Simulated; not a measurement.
# C2H2F2: geometry at several levels

Aim: geometry at several levels, for C2H2F2, with the cost of each level.

Program: an electronic-structure code. Level of theory: the levels named in each step. These are calculated values, not measurements.

**Measured values to compare with.**

From NIST CCCBDB Release 22 (SRD 101), experimental dipoles, for the gas of C2H2F2: dipole moment 1.389 D.

The results are compared with them further down.

## Step 1: Starting point

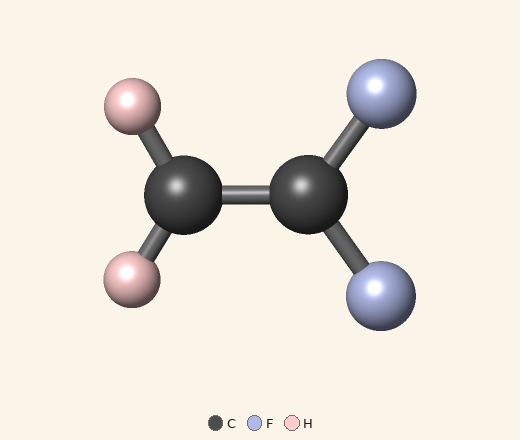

The starting structure, seen from a chosen angle (carbon dark grey, fluorine light blue, hydrogen pink).

Coordinates:

```xyz
6

C     1.4480   -0.1777   -0.1098
C     0.1495   -0.0178   -0.0114
F    -0.7527   -0.9889    0.0677
F    -0.4658    1.1539    0.0245
H     2.1043    0.6482   -0.1675
H     1.8587   -1.1849   -0.1325
```

## Step 2: A rough first relaxation, PBE-D4/def2-SVP

This run stands in another session on the same molecule. It ended at:

```xyz
6

C     1.4559   -0.1929   -0.1103
C     0.1354   -0.0154   -0.0103
F    -0.7592   -0.9914    0.0678
F    -0.4730    1.1624    0.0255
H     2.1171    0.6791   -0.1693
H     1.8659   -1.2090   -0.1323
```

## Step 3: Relaxation, HF/STO-3G

input.yaml reads:

```yaml
crystal:
  periodic: [false, false, false]
  atoms:
    - { symbol: C, position_ang: [1.45591132, -0.19290165, -0.11032245] }
    - { symbol: C, position_ang: [0.13538813, -0.01544159, -0.01029007] }
    - { symbol: F, position_ang: [-0.75920448, -0.99141164, 0.0677545] }
    - { symbol: F, position_ang: [-0.47301265, 1.16244538, 0.02550467] }
    - { symbol: H, position_ang: [2.1170942, 0.67909334, -0.16933911] }
    - { symbol: H, position_ang: [1.86592348, -1.20898383, -0.13225754] }
basis:
  gaussian: { orbitals: STO-3G }
hamiltonian:
  xc: hf
relax:
  f_tol: 0.002
  max_steps: 150
```

The run is started by

```sh
dft run input.yaml --threads 2 --pin off --max-ram 5120MiB --backend cpu --events-out ev --progress --plain --runs-dir out
```

The program printed, shortened:

```text
Warning: RAYON_NUM_THREADS=2 ignored (pool sized by the plan → 2); use --threads N
[...]
Functional definition: HF
[...]
334 factors; integrals over basis functions are off by at most 1.0e-5 eV
[...]
mean field -7401.44861345 eV, -271.9982196624 hartree, gradient 5.0e-5 eV, S^2 0.000000; 0 other end points of the search recorded, 0 dependent functions left out
[...]
reference -7401.44861345 eV, -271.9982196624 hartree; 16, 16 occupied and 6, 6 virtual orbitals, 334 factors
relax step   1: F+E_penalty+E_count = -7401.44861345 eV  Δ(F+E_penalty+E_count) = +0.000e0 eV  max|allowed force component| = 2.835e0 eV/Å  Δτ_max = 0.0000 Å  (23 SCF iters, accepted)
[...]
relax step   4: F+E_penalty+E_count = -7401.51898352 eV  Δ(F+E_penalty+E_count) = -7.691e-5 eV  max|allowed force component| = 1.928e-2 eV/Å  Δτ_max = 0.0013 Å  (26 SCF iters, accepted)
[...]
relax step   5: F+E_penalty+E_count = -7401.51899272 eV  Δ(F+E_penalty+E_count) = -9.200e-6 eV  max|allowed force component| = 1.941e-3 eV/Å  Δτ_max = 0.0006 Å  (26 SCF iters, accepted)
334 factors; integrals over basis functions are off by at most 1.1e-5 eV
mean field -7401.51899272 eV, -272.0008060526 hartree, gradient 1.3e-5 eV, S^2 0.000000; 1 other end points of the search recorded, 0 dependent functions left out
[...]
reference -7401.51899272 eV, -272.0008060526 hartree; 16, 16 occupied and 6, 6 virtual orbitals, 334 factors
Total energy: -7401.51899272 eV, -272.0008060526 hartree
Atom 0 at     1.446027    -0.191620    -0.109514 Å, force    -0.001941     0.000265     0.000090 eV/Å
Atom 1 at     0.145196    -0.016779    -0.011023 Å, force     0.001345    -0.000192    -0.000093 eV/Å
Atom 2 at    -0.760068    -1.014658     0.068027 Å, force     0.000006    -0.000156     0.000034 eV/Å
Atom 3 at    -0.467676     1.185143     0.024871 Å, force     0.000079     0.000141    -0.000035 eV/Å
Atom 4 at     2.111328     0.653306    -0.168678 Å, force     0.000366     0.000843     0.000022 eV/Å
Atom 5 at     1.867293    -1.182592    -0.132632 Å, force     0.000146    -0.000901    -0.000018 eV/Å
Dipole moment:     0.156782    -0.021072    -0.011872 e Å
```

Run time: 1 s. Hardware: 2 threads of Intel Xeon Platinum 8488C (Sapphire Rapids), shared host; peak memory 0.097 GiB.

The steps of the relaxation:

| step | energy from step 1 (eV) | largest force component (eV/Å) |
| --- | --- | --- |
| 1 | 0.0000 | 2.8346 |
| 2 | -0.0681 | 0.3192 |
| 3 | -0.0703 | 0.0697 |
| 4 | -0.0704 | 0.0193 |
| 5 | -0.0704 | 0.0019 |

Step 1 is the start.

Before: Bond lengths: C1–C2 1.336 Å, C2–F3 1.326 Å, C2–F4 1.326 Å, C1–H5 1.096 Å, C1–H6 1.096 Å. Angles: C1–C2–F3 125.0°, C1–C2–F4 125.0°, F3–C2–F4 110.0°, C2–C1–H5 119.6°, C2–C1–H6 119.6°, H5–C1–H6 120.7°.

After: Bond lengths: C1–C2 1.316 Å, C2–F3 1.350 Å, C2–F4 1.350 Å, C1–H5 1.077 Å, C1–H6 1.077 Å. Angles: C1–C2–F3 124.7°, C1–C2–F4 124.7°, F3–C2–F4 110.6°, C2–C1–H5 120.7°, C2–C1–H6 120.7°, H5–C1–H6 118.6°.

## Step 4: Relaxation, HF/6-31G*

input.yaml: that of step 3 with these lines changed.

```diff
@@ -10,3 +10,3 @@
 basis:
-  gaussian: { orbitals: STO-3G }
+  gaussian: { orbitals: "6-31G*" }
 hamiltonian:
```

The run is started by

```sh
dft run input.yaml --threads 2 --pin off --max-ram 5120MiB --backend cpu --events-out ev --progress --plain --runs-dir out
```

The program printed, shortened:

```text
Warning: RAYON_NUM_THREADS=2 ignored (pool sized by the plan → 2); use --threads N
[...]
Functional definition: HF
[...]
669 factors; integrals over basis functions are off by at most 4.6e-4 eV
[...]
mean field -7503.17169593 eV, -275.7364739930 hartree, gradient 2.0e-5 eV, S^2 0.000000; 0 other end points of the search recorded, 0 dependent functions left out
[...]
reference -7503.17169593 eV, -275.7364739930 hartree; 16, 16 occupied and 48, 48 virtual orbitals, 669 factors
relax step   1: F+E_penalty+E_count = -7503.17169593 eV  Δ(F+E_penalty+E_count) = +0.000e0 eV  max|allowed force component| = 1.333e0 eV/Å  Δτ_max = 0.0000 Å  (25 SCF iters, accepted)
[...]
relax step   5: F+E_penalty+E_count = -7503.26745833 eV  Δ(F+E_penalty+E_count) = -6.839e-6 eV  max|allowed force component| = 5.216e-3 eV/Å  Δτ_max = 0.0007 Å  (16 SCF iters, accepted)
[...]
669 factors; integrals over basis functions are off by at most 4.2e-4 eV
mean field -7503.26745876 eV, -275.7399932121 hartree, gradient 2.0e-5 eV, S^2 0.000000; 1 other end points of the search recorded, 0 dependent functions left out
[...]
reference -7503.26745876 eV, -275.7399932121 hartree; 16, 16 occupied and 48, 48 virtual orbitals, 669 factors
Total energy: -7503.26745876 eV, -275.7399932121 hartree
Atom 0 at     1.440113    -0.190826    -0.109077 Å, force     0.001568    -0.000241    -0.000033 eV/Å
Atom 1 at     0.150962    -0.017555    -0.011459 Å, force     0.000822    -0.000107    -0.000127 eV/Å
Atom 2 at    -0.731931    -0.972901     0.065479 Å, force    -0.000647     0.000432     0.000056 eV/Å
Atom 3 at    -0.451424     1.137422     0.024062 Å, force    -0.000762    -0.000221     0.000079 eV/Å
Atom 4 at     2.089464     0.658219    -0.167029 Å, force    -0.000501     0.000060     0.000009 eV/Å
Atom 5 at     1.844915    -1.181559    -0.130926 Å, force    -0.000480     0.000077     0.000016 eV/Å
Dipole moment:     0.256881    -0.034526    -0.019446 e Å
```

Wall time 2.8 s (2 threads of Intel Xeon Platinum 8488C (Sapphire Rapids), shared host); peak memory 0.12 GiB.

Relaxation path:

| step | energy from step 1 (eV) | largest force component (eV/Å) |
| --- | --- | --- |
| 1 | 0.0000 | 1.3332 |
| 2 | -0.0913 | 0.4005 |
| 3 | -0.0957 | 0.0316 |
| 4 | -0.0958 | 0.0126 |
| 5 | -0.0958 | 0.0052 |
| 6 | -0.0958 | 0.0016 |

Step 1 is the start.

Before: Bond lengths: C1–C2 1.336 Å, C2–F3 1.326 Å, C2–F4 1.326 Å, C1–H5 1.096 Å, C1–H6 1.096 Å. Angles: C1–C2–F3 125.0°, C1–C2–F4 125.0°, F3–C2–F4 110.0°, C2–C1–H5 119.6°, C2–C1–H6 119.6°, H5–C1–H6 120.7°.

After: Bond lengths: C1–C2 1.304 Å, C2–F3 1.303 Å, C2–F4 1.303 Å, C1–H5 1.070 Å, C1–H6 1.070 Å. Angles: C1–C2–F3 125.2°, C1–C2–F4 125.2°, F3–C2–F4 109.6°, C2–C1–H5 119.9°, C2–C1–H6 119.9°, H5–C1–H6 120.2°.

## Step 5: Relaxation, LDA/def2-SVP

input.yaml: that of step 4 with these lines changed.

```diff
@@ -10,5 +10,5 @@
 basis:
-  gaussian: { orbitals: "6-31G*" }
+  gaussian: { orbitals: def2-SVP }
 hamiltonian:
-  xc: hf
+  xc: lda
 relax:
```

The run is started by

```sh
dft run input.yaml --threads 2 --pin off --max-ram 5120MiB --backend cpu --events-out ev --progress --plain --runs-dir out
```

The program printed, shortened:

```text
Warning: RAYON_NUM_THREADS=2 ignored (pool sized by the plan → 2); use --threads N
[...]
Functional definition: SPW92
[...]
728 factors; their error is unknown
[...]
mean field -7479.74080338 eV, -274.8754045737 hartree, gradient 3.4e-6 eV, S^2 0.000000; 0 other end points of the search recorded, 0 dependent functions left out
[...]
reference -7479.74082156 eV, -274.8754052419 hartree; 16, 16 occupied and 50, 50 virtual orbitals, 728 factors
relax step   1: F+E_penalty+E_count = -7479.74080338 eV  Δ(F+E_penalty+E_count) = +0.000e0 eV  max|allowed force component| = 8.275e-1 eV/Å  Δτ_max = 0.0000 Å  (25 SCF iters, accepted)
[...]
relax step   5: F+E_penalty+E_count = -7479.76024601 eV  Δ(F+E_penalty+E_count) = -1.022e-6 eV  max|allowed force component| = 2.126e-3 eV/Å  Δτ_max = 0.0003 Å  (18 SCF iters, accepted)
[...]
relax step   6: F+E_penalty+E_count = -7479.76024654 eV  Δ(F+E_penalty+E_count) = -5.272e-7 eV  max|allowed force component| = 1.267e-4 eV/Å  Δτ_max = 0.0002 Å  (18 SCF iters, accepted)
728 factors; their error is unknown
mean field -7479.76024654 eV, -274.8761190967 hartree, gradient 3.0e-5 eV, S^2 0.000000; 1 other end points of the search recorded, 0 dependent functions left out
[...]
reference -7479.76026475 eV, -274.8761197661 hartree; 16, 16 occupied and 50, 50 virtual orbitals, 728 factors
Total energy: -7479.76026475 eV, -274.8761197661 hartree
Atom 0 at     1.448466    -0.191946    -0.109702 Å, force    -0.000041    -0.000043    -0.000001 eV/Å
Atom 1 at     0.135657    -0.015497    -0.010300 Å, force     0.000127    -0.000042    -0.000024 eV/Å
Atom 2 at    -0.746448    -0.978406     0.066647 Å, force    -0.000032     0.000103     0.000005 eV/Å
Atom 3 at    -0.463999     1.146567     0.024944 Å, force    -0.000084    -0.000036     0.000014 eV/Å
Atom 4 at     2.110079     0.682921    -0.168851 Å, force    -0.000010    -0.000069     0.000003 eV/Å
Atom 5 at     1.858344    -1.210839    -0.131687 Å, force     0.000040     0.000086     0.000003 eV/Å
Dipole moment:     0.175295    -0.023559    -0.013273 e Å
```

It took 2.8 s on 2 threads of Intel Xeon Platinum 8488C (Sapphire Rapids), shared host; peak memory 0.13 GiB.

Relaxation path:

| step | E - E(step 1) (eV) | largest force component (eV/Å) |
| --- | --- | --- |
| 1 | 0.0000 | 0.8275 |
| 2 | -0.0168 | 0.3268 |
| 3 | -0.0194 | 0.0297 |
| 4 | -0.0194 | 0.0093 |
| 5 | -0.0194 | 0.0021 |
| 6 | -0.0194 | 0.0001 |

Step 1 is the start.

Before: Bond lengths: C1–C2 1.336 Å, C2–F3 1.326 Å, C2–F4 1.326 Å, C1–H5 1.096 Å, C1–H6 1.096 Å. Angles: C1–C2–F3 125.0°, C1–C2–F4 125.0°, F3–C2–F4 110.0°, C2–C1–H5 119.6°, C2–C1–H6 119.6°, H5–C1–H6 120.7°.

After: Bond lengths: C1–C2 1.328 Å, C2–F3 1.308 Å, C2–F4 1.308 Å, C1–H5 1.098 Å, C1–H6 1.098 Å. Angles: C1–C2–F3 125.0°, C1–C2–F4 125.0°, F3–C2–F4 110.1°, C2–C1–H5 119.6°, C2–C1–H6 119.6°, H5–C1–H6 120.9°.

## Step 6: Relaxation, PBE-D4/def2-SVP

input.yaml: that of step 5 with these lines changed.

```diff
@@ -12,3 +12,4 @@
 hamiltonian:
-  xc: lda
+  xc: pbe
+  dispersion: d4
 relax:
```

The run is started by

```sh
dft run input.yaml --threads 2 --pin off --max-ram 5120MiB --backend cpu --events-out ev --progress --plain --runs-dir out
```

The program printed, shortened:

```text
Warning: RAYON_NUM_THREADS=2 ignored (pool sized by the plan → 2); use --threads N
[...]
Functional definition: PBE
[...]
728 factors; their error is unknown
[...]
mean field -7525.89927250 eV, -276.5716970268 hartree, gradient 2.6e-6 eV, S^2 0.000000; 0 other end points of the search recorded, 0 dependent functions left out
[...]
reference -7525.89929188 eV, -276.5716977388 hartree; 16, 16 occupied and 50, 50 virtual orbitals, 728 factors
relax step   1: F+E_penalty+E_count = -7525.96822850 eV  Δ(F+E_penalty+E_count) = +0.000e0 eV  max|allowed force component| = 1.271e-2 eV/Å  Δτ_max = 0.0000 Å  (26 SCF iters, accepted)
[...]
relax step   2: F+E_penalty+E_count = -7525.96823224 eV  Δ(F+E_penalty+E_count) = -3.736e-6 eV  max|allowed force component| = 6.191e-3 eV/Å  Δτ_max = 0.0002 Å  (17 SCF iters, accepted)
[...]
relax step   3: F+E_penalty+E_count = -7525.96823342 eV  Δ(F+E_penalty+E_count) = -1.182e-6 eV  max|allowed force component| = 1.882e-3 eV/Å  Δτ_max = 0.0003 Å  (17 SCF iters, accepted)
728 factors; their error is unknown
[...]
mean field -7525.89927628 eV, -276.5716971657 hartree, gradient 3.1e-5 eV, S^2 0.000000; 1 other end points of the search recorded, 0 dependent functions left out
[...]
reference -7525.89929566 eV, -276.5716978776 hartree; 16, 16 occupied and 50, 50 virtual orbitals, 728 factors
Total energy: -7525.96825279 eV, -276.5742320056 hartree
Atom 0 at     1.455548    -0.192895    -0.110356 Å, force    -0.000014    -0.000031     0.000292 eV/Å
Atom 1 at     0.135083    -0.015416    -0.010396 Å, force     0.000878    -0.000148     0.001882 eV/Å
Atom 2 at    -0.759123    -0.991476     0.067800 Å, force    -0.000431    -0.000034    -0.000671 eV/Å
Atom 3 at    -0.472841     1.162524     0.025544 Å, force    -0.000336     0.000161    -0.000718 eV/Å
Atom 4 at     2.117191     0.678855    -0.169302 Å, force    -0.000078     0.000057    -0.000369 eV/Å
Atom 5 at     1.866242    -1.208793    -0.132240 Å, force    -0.000019    -0.000005    -0.000416 eV/Å
Dipole moment:     0.183712    -0.024686    -0.013878 e Å
```

Run time: 1.8 s. Hardware: 2 threads of Intel Xeon Platinum 8488C (Sapphire Rapids), shared host; peak memory 0.13 GiB.

Step by step:

| step | energy from step 1 (eV) | largest force component (eV/Å) |
| --- | --- | --- |
| 1 | 0.0000 | 0.0127 |
| 2 | 0.0000 | 0.0062 |
| 3 | 0.0000 | 0.0019 |

Step 1 is the start.

Before: Bond lengths: C1–C2 1.336 Å, C2–F3 1.326 Å, C2–F4 1.326 Å, C1–H5 1.096 Å, C1–H6 1.096 Å. Angles: C1–C2–F3 125.0°, C1–C2–F4 125.0°, F3–C2–F4 110.0°, C2–C1–H5 119.6°, C2–C1–H6 119.6°, H5–C1–H6 120.7°.

After: Bond lengths: C1–C2 1.336 Å, C2–F3 1.326 Å, C2–F4 1.326 Å, C1–H5 1.096 Å, C1–H6 1.096 Å. Angles: C1–C2–F3 125.0°, C1–C2–F4 125.0°, F3–C2–F4 110.1°, C2–C1–H5 119.7°, C2–C1–H6 119.7°, H5–C1–H6 120.7°.

## Step 7: Relaxation, PBE0-D4/def2-TZVPP

This run stands in another session on the same molecule. It ended at:

```xyz
6

C     1.4469   -0.1917   -0.1096
C     0.1476   -0.0171   -0.0112
F    -0.7418   -0.9803    0.0663
F    -0.4590    1.1471    0.0246
H     2.0976    0.6657   -0.1677
H     1.8508   -1.1909   -0.1313
```

## Step 8: Relaxation, MP2/def2-TZVPP

input.yaml reads:

```yaml
crystal:
  periodic: [false, false, false]
  atoms:
    - { symbol: C, position_ang: [1.44692677, -0.19173996, -0.1095913] }
    - { symbol: C, position_ang: [0.14760323, -0.01710312, -0.01120551] }
    - { symbol: F, position_ang: [-0.74176346, -0.98026402, 0.06630465] }
    - { symbol: F, position_ang: [-0.45899184, 1.14712154, 0.02455448] }
    - { symbol: H, position_ang: [2.09756134, 0.66571668, -0.16772393] }
    - { symbol: H, position_ang: [1.85076397, -1.19093111, -0.1312884] }
basis:
  gaussian: { orbitals: def2-TZVPP }
correlation:
  method: mp2
relax:
  f_tol: 0.002
  max_steps: 40
```

The run is started by

```sh
dft run input.yaml --threads 2 --pin off --max-ram 5120MiB --backend cpu --events-out ev --progress --plain --runs-dir out
```

The program printed, shortened:

```text
Warning: RAYON_NUM_THREADS=2 ignored (pool sized by the plan → 2); use --threads N
[...]
Functional definition: HF
[...]
1049 factors; integrals over basis functions are off by at most 3.1e-4 eV
[...]
mean field -7506.65524356 eV, -275.8644920070 hartree, gradient 1.3e-6 eV, S^2 0.000000; 0 other end points of the search recorded, 0 dependent functions left out
4 core orbitals not correlated: weight in the atoms' cores, before any rotation towards them, 1.000 or more for the frozen orbitals, at most 0.000 for the correlated occupied ones
reference -7506.65524356 eV, -275.8644920070 hartree; 12, 12 occupied and 136, 136 virtual orbitals, 1049 factors
second order -22.05850525 eV of doubles, -0.00000000 eV of singles
[...]
relax step   1: F+E_penalty+E_count = -7528.71374880 eV  Δ(F+E_penalty+E_count) = +0.000e0 eV  max|allowed force component| = 6.037e-1 eV/Å  Δτ_max = 0.0000 Å  (42 SCF iters, accepted)
[...]
reference -7506.63794253 eV, -275.8638562060 hartree; 12, 12 occupied and 136, 136 virtual orbitals, 1049 factors
second order -22.07908369 eV of doubles, -0.00000000 eV of singles
[...]
Total energy: -7528.71702622 eV, -276.6752475658 hartree
Atom 0 at     1.453242    -0.192592    -0.110079 Å, force    -0.000115     0.000010    -0.000164 eV/Å
Atom 1 at     0.147453    -0.017085    -0.011254 Å, force     0.000821    -0.000086     0.000971 eV/Å
Atom 2 at    -0.743960    -0.984591     0.066536 Å, force    -0.000214     0.000200    -0.000334 eV/Å
Atom 3 at    -0.459977     1.151880     0.024608 Å, force    -0.000259    -0.000153    -0.000328 eV/Å
Atom 4 at     2.096102     0.666195    -0.167604 Å, force    -0.000134    -0.000120    -0.000070 eV/Å
Atom 5 at     1.849240    -1.191007    -0.131157 Å, force    -0.000099     0.000149    -0.000075 eV/Å
Dipole moment:     0.242267    -0.032563    -0.018348 e Å
Checks for a lower state left out: cluster_reference
```

Run time: 20 s. Hardware: 2 threads of Intel Xeon Platinum 8488C (Sapphire Rapids), shared host; peak memory 0.48 GiB.

The steps of the relaxation:

| step | E - E(step 1) (eV) | largest force component (eV/Å) |
| --- | --- | --- |
| 1 | 0.0000 | 0.6037 |
| 2 | -0.0029 | 0.1699 |
| 3 | -0.0033 | 0.0130 |
| 4 | -0.0033 | 0.0041 |
| 5 | -0.0033 | 0.0084 |
| 6 | -0.0033 | 0.0010 |

Step 1 is the start.

Before: Bond lengths: C1–C2 1.315 Å, C2–F3 1.313 Å, C2–F4 1.313 Å, C1–H5 1.078 Å, C1–H6 1.078 Å. Angles: C1–C2–F3 125.2°, C1–C2–F4 125.2°, F3–C2–F4 109.6°, C2–C1–H5 119.7°, C2–C1–H6 119.7°, H5–C1–H6 120.7°.

After: Bond lengths: C1–C2 1.321 Å, C2–F3 1.318 Å, C2–F4 1.318 Å, C1–H5 1.074 Å, C1–H6 1.074 Å. Angles: C1–C2–F3 125.1°, C1–C2–F4 125.1°, F3–C2–F4 109.7°, C2–C1–H5 119.3°, C2–C1–H6 119.3°, H5–C1–H6 121.4°.

## Step 9: The levels compared

```
             level  C1–C2 (Å)  C2–F3 (Å)  C2–F4 (Å)  rotational constants (MHz)  dipole (D)  CPU time
         HF/STO-3G     1.3162     1.3496     1.3496          10414, 10362, 5194        0.76     1.6 s
         HF/6-31G*     1.3044     1.3031     1.3031        11280, 10671, 5483.5        1.25     4.4 s
      LDA/def2-SVP     1.3283     1.3081     1.3081          11105, 10447, 5383        0.85     3.9 s
   PBE-D4/def2-SVP     1.3361     1.3261     1.3260        10822, 10272, 5270.1        0.89     3.1 s
PBE0-D4/def2-TZVPP     1.3147     1.3133     1.3133        11099, 10517, 5400.1        1.15      18 s
    MP2/def2-TZVPP     1.3212     1.3179     1.3179        11008, 10455, 5362.1        1.18      38 s
```

Constants are for the commonest isotopes at the equilibrium geometry; times are CPU times of the relaxations.

## Step 10: Results

| quantity | value |
| --- | --- |
| C1–C2 at MP2/def2-TZVPP | 1.321 Å |
| C2–F3 at MP2/def2-TZVPP | 1.318 Å |
| C2–F4 at MP2/def2-TZVPP | 1.318 Å |

What this shows: The C–C distance spreads over 0.032 Å, from HF/6-31G* (shortest) to PBE-D4/def2-SVP. Measured dipole moment of C2H2F2: 1.389 D (NIST CCCBDB Release 22 (SRD 101), experimental dipoles). This calculation gives 1.18 D (-15.2 %). That is MP2/def2-TZVPP.
